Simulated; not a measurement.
# Single-point calculation of Co

Co (P6₃/mmc, 2 atoms in the cell), computed with DFT, revPBE, plane waves, PAW, spin-polarised.

The structure derives from a Materials Project entry. Figures and captions count atoms from 1; the log counts them from 0 in places.

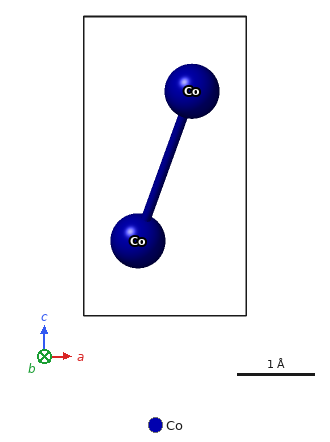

The structure (ball-and-stick view of the cell of the calculation, along the b axis). Near neighbours in the crystal (not all of them lie inside the picture): Co has 12 Co at 2.43 to 2.46 Å.

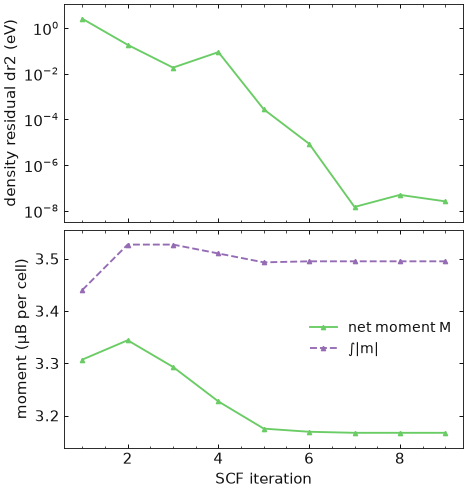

Convergence of the self-consistent field: density residual dr2 and magnetic moment against the SCF iteration. The residual falls unevenly and jumps up by a factor of two or more 2 times on the way down. The net moment goes from 3.3 to 3.2 μB per cell.

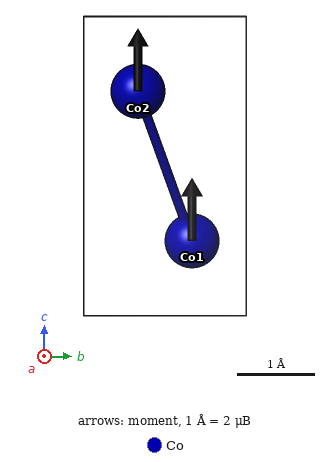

Magnetic moments of the sites as black arrows (ball-and-stick view of the cell of the calculation, along the a axis; atoms are numbered from 1 in the order of the input); small moments hardly show. The run is collinear, so the axis drawn is arbitrary. Site moments: Co1, Co2 (1.66 μB). They are counted near the atoms and needn't add up to the moment of the cell.

The input and output of the run follow.

**The input**
```yaml
crystal:
  lattice:
    - [2.462086378, 0.0, 0.0]
    - [-1.231043189, 2.1322293497, 0.0]
    - [0.0, 0.0, 3.9298978105]
  atoms:
    - { symbol: Co, position: [0.3333333252, 0.6666666748, 0.25], spin: 1.8 }
    - { symbol: Co, position: [0.6666666748, 0.3333333252, 0.75], spin: 1.8 }
basis:
  ecutwfc: 420
kpoints:
  mp_grid: { grid: [24, 24, 14] }
hamiltonian:
  xc: revpbe
scf:
  occupations: { method: gaussian, width: 0.1 }
output:
  forces: true
  eigenvalues: true
  stress: true
magnetization:
  spin_polarized: true
```

Launch command:
```bash
dft run input.yaml --threads 1 --pin off --max-ram 2560MiB --backend cpu --events-out ev --progress --plain --runs-dir out
```

**Log**
```
Engine: dft, aarch64-unknown-linux-gnu
Pseudopotentials: kind: paw
Pseudopotential: Co, paw, valence charge 17, recommended cutoff 420 eV (normal), Co.paw
Functional definition: revPBE
  parameter kappa = 1.245
  parameter beta = 0.06672455060314922
  exchange = pbe_x(kappa = kappa, mu = beta*pi^2/3)
  correlation = pbe_c(beta = beta)
Crystal: 2 atoms, lattice volume = 20.631 Å³
Basis set: ecut = 420 eV, 391 PW (Γ), exchange–correlation on 36×36×54 points (8 copies of the dense FFT grid, shifted against one another)
Bands: 23, of which v1, the nominal top of the filled ones, is band 17 counted from 1 (16 counted from 0)
Symmetry: 24 space group operations
Space group: P63/mmc (ITA 194), of the structure as read, at distance tolerance 2.7e-5 Å
Magnetic group: BNS 194.263 (UNI 1493), of the structure as read, at distance tolerance 2.7e-5 Å
k-points: 488 of 8064
Non-local potential: Co, projectors of the file, l = 0: 3, l = 1: 2, l = 2: 3, l = 3: 1
PAW form: soft (Blöchl's): semilocal exchange-correlation on the pseudo side does not see the compensation charge
PAW frozen core: Co, regenerated for the run's functional, and the local potential with it (the file was generated under x = pbe(κ = 0.804, μ = 0.2195149727645171), c = pbe(β = 0.06672455060314922))
PAW one-centre angular grid: Co, 590 points (default); XC on 64 Gauss nodes
Initial density: superposition of atomic densities (chi_scale 0.1, normalization cell)
Starting moments: Σ|m| = 3.6 μB on 2 of 2 sites
Initial wavefunctions: pseudopotential atomic-orbital guess
Functional: x = revpbe(κ = 1.245, μ = 0.2195149727645171), c = pbe(β = 0.06672455060314922)
SCF iter   1: F=—  HF=-10258.425665 eV  |F-HF|=—  |Δ(HF+E_count)|=         —  Δρ=9.88e-2 (↑4.69e-2 ↓9.88e-2)  dr2=2.51e0  dr2_m=1.40e-1  M=3.307 μB ∫|m|=3.440 μB  β_m=0.30  ethr=3.10e-3  ⟨swp⟩=4.7  Hψ=82040  notcnv=0
Mixer restart at iter 1: flushing history
preconditioner: auto → none  [metal: Δε(μ)=0.002 eV  Ē_g=9.498 eV  σ=0.100 eV  W_gap=0.01  n_scr=8 (ndim 8)  ℏωp=34.7 eV  f_vac=0.000  D(μ)=1.66/eV (n_scr^D=22)  sad-step TF]
SCF iter   2: F=—  HF=-10257.681285 eV  |F-HF|=—  |Δ(HF+E_count)|=   7.44e-1  Δρ=4.28e-2 (↑1.66e-2 ↓4.28e-2)  dr2=1.81e-1  dr2_m=1.45e-1  M=3.344 μB ∫|m|=3.527 μB  β_m=0.36  ethr=3.10e-3  ⟨swp⟩=2.7  Hψ=41745  notcnv=0  defer=1371
SCF iter   3: F=—  HF=-10258.362534 eV  |F-HF|=—  |Δ(HF+E_count)|=   6.81e-1  Δρ=2.32e-2 (↑2.32e-2 ↓9.97e-3)  dr2=1.82e-2  dr2_m=4.63e-2  M=3.293 μB ∫|m|=3.527 μB  β_m=0.56  ethr=5.33e-4  ⟨swp⟩=2.2  Hψ=30267  notcnv=0  defer=1372
SCF iter   4: F=—  HF=-10259.004246 eV  |F-HF|=—  |Δ(HF+E_count)|=   6.42e-1  Δρ=1.95e-2 (↑1.95e-2 ↓8.63e-3)  dr2=8.67e-2  dr2_m=6.67e-3  M=3.227 μB ∫|m|=3.510 μB  β_m=0.78  ethr=5.36e-5  ⟨swp⟩=2.0  Hψ=43982  notcnv=0  defer=1372
SCF iter   5: F=—  HF=-10259.193357 eV  |F-HF|=—  |Δ(HF+E_count)|=   1.89e-1  Δρ=2.55e-3 (↑8.47e-4 ↓2.55e-3)  dr2=2.72e-4  dr2_m=5.12e-4  M=3.175 μB ∫|m|=3.493 μB  β_m=0.85  ethr=5.36e-5  ⟨swp⟩=2.0  Hψ=43895  notcnv=0  defer=1371
SCF iter   6: F=—  HF=-10259.196236 eV  |F-HF|=—  |Δ(HF+E_count)|=   2.88e-3  Δρ=3.71e-4 (↑1.26e-4 ↓3.71e-4)  dr2=8.43e-6  dr2_m=8.13e-6  M=3.169 μB ∫|m|=3.495 μB  β_m=0.93  ethr=7.99e-7  ⟨swp⟩=2.4  Hψ=42410  notcnv=0  defer=1304
SCF iter   7: F=—  HF=-10259.196306 eV  |F-HF|=—  |Δ(HF+E_count)|=   7.07e-5  Δρ=2.03e-5 (↑2.03e-5 ↓1.92e-5)  dr2=1.45e-8  dr2_m=6.50e-8  M=3.167 μB ∫|m|=3.495 μB  β_m=0.95  ethr=2.48e-8  ⟨swp⟩=2.4  Hψ=32634  notcnv=0  defer=1304
SCF iter   8: F=—  HF=-10259.196307 eV  |F-HF|=—  |Δ(HF+E_count)|=   5.53e-7  Δρ=1.34e-5 (↑7.81e-6 ↓1.34e-5)  dr2=4.90e-8  dr2_m=2.37e-9  M=3.167 μB ∫|m|=3.495 μB  β_m=0.93  ethr=4.26e-11  ⟨swp⟩=2.5  Hψ=41746  notcnv=0  defer=1304
SCF iter   9: F=-10259.196307 eV  HF=-10259.196307 eV  |F-HF|=1.86e-8  |Δ(HF+E_count)|=  7.13e-10  Δρ=8.84e-6 (↑5.58e-6 ↓8.84e-6)  dr2=2.55e-8  dr2_m=5.53e-10  M=3.167 μB ∫|m|=3.495 μB  ethr=4.26e-11  ⟨swp⟩=4.7  Hψ=80718  notcnv=0
SCF 1 converged in 9 iterations: F = -10259.196307 eV  dr2 = 2.55e-8
  greatest PAW one-centre occupation: 1.001 electrons in one spin orbital (limit 2), on the Co atom at site 1 (counted from 0), in its partial waves of l = 1
SCF converged after 9 iterations
Magnetization: 3.1671 μB (18.5836 up, 15.4164 down)
Absolute magnetization: 3.4971 μB (∫|ρ↑−ρ↓|, with the PAW one-centre terms)
Spin contamination: 0.0544 ħ² per cell (⟨S²⟩ above its minimum at these occupations)
Per-site moments (μB) at R_I (Å): [(1.65979269871362, 1.0003994453692475), (1.6597926987136202, 1.0003994453692475)]
Free energy (F): -10259.196307 eV
Harris-Foulkes:  -10259.196307 eV  (|F-HF|=1.86e-8)
Internal energy: -10259.187945 eV  (E = F + TS)
E sigma→0 (E₀):  -10259.192126 eV
Entropy (-TS):   -0.008362 eV (-4.181 meV/atom)
Fermi energy:    19.940409 eV
--- Per-component energies (eV) ---
  E_band       = -448.663029
  E_kinetic    = 910.472166
  E_local      = -5520.285488  (includes V_loc(G=0)·N_el)
  E_nonlocal   = 907.021191
  E_hartree    = 2321.643757
  E_xc         = -319.484116
  E_vxc        = -411.938410  (∫ρ·V_xc dr)
  E_paw        = -3037.623779  (= ΣΔE_a)
  E_vpaw       = -977.235710  (= ΣTr[D̂ρ^β])
  E_aug_tail   = 0.000182  (compensation charges beyond the density's cutoff)
  E_ewald      = -5520.865951
  E_core_change = -0.065908  (= ΣΔE_core)
  E_smearing   = -0.008362  (= −TS)
  E_closure    = -0.000000  (closes the sum)
  Σ components = -10259.196307   (vs F -10259.196307, Δ=0.00e0)
--- Forces (eV/Å), atoms counted from 1 ---
  atom   1  Co     0.00000000     0.00000000     0.00000000
  atom   2  Co     0.00000000    -0.00000000     0.00000000
  max |Σ_I F_I| component: 4.63e-18 eV/Å
--- Stress (GPa, compression-positive) ---
       15.515063       0.000000       0.000000
        0.000000      15.515063       0.000000
        0.000000       0.000000      20.082661
  P = ⅓ Tr σ = 17.0376 GPa (170.376 kbar)
--- Band table (eV; the first three rows and the last of 976) ---
  k-point 0 ↑: bands = ["-76.2579", "-76.1829", "-39.6364", "-39.3060", "-39.3060", "-39.2451", "-39.2451", "-39.2298", "10.6442", "14.5299", "17.2513", "17.2513", "17.3069", "17.6103", "17.6103", "17.9361", "17.9361", "19.1886", "19.1886", "19.9116", "26.9127", "41.9479", "44.7925"]
  k-point 1 ↑: bands = ["-76.2569", "-76.1839", "-39.6314", "-39.3052", "-39.3052", "-39.2459", "-39.2459", "-39.2350", "10.6990", "14.5229", "17.2313", "17.2313", "17.2912", "17.5931", "17.5931", "17.9772", "17.9772", "19.1868", "19.1868", "19.6849", "27.2404", "41.9293", "44.8399"]
  k-point 2 ↑: bands = ["-76.2542", "-76.1866", "-39.6166", "-39.3029", "-39.3029", "-39.2503", "-39.2481", "-39.2481", "10.8622", "14.4943", "17.1862", "17.1862", "17.2460", "17.5445", "17.5445", "18.0843", "18.0843", "19.1214", "19.1791", "19.1791", "28.1136", "41.8651", "44.5482"]
  k-point 487 ↓: bands = ["-74.1293", "-74.1293", "-37.5654", "-37.5654", "-37.4689", "-37.4689", "-37.2966", "-37.2966", "17.1116", "17.1116", "17.2098", "17.2098", "18.0582", "18.0582", "19.7623", "19.7623", "21.1165", "21.1165", "26.4653", "26.4653", "28.2349", "28.2349", "30.6362"]
```

**Summary**

```csv
quantity,value
outcome,converged
space group (tolerance 0.01 Å),P6₃/mmc (194)
electrons treated,34
free energy,−10259.1963 eV
Fermi energy,19.940 eV
gap on the k-point mesh,none (metallic)
net moment of the cell,3.17 μB
integrated absolute moment,3.50 μB
pressure,17.04 GPa
largest force (length of the vector),under 0.001 eV/Å
hardware,"1 thread of Arm Neoverse V2, 112 GiB of memory available, shared host"
wall time,30 s
peak memory,0.61 GiB
```

**Notes**

Settings chosen away from the usual ones: hamiltonian.xc set to revpbe (from pbesol). The cell is under a pressure of 17.0 GPa at this level, so it is not at its equilibrium volume.
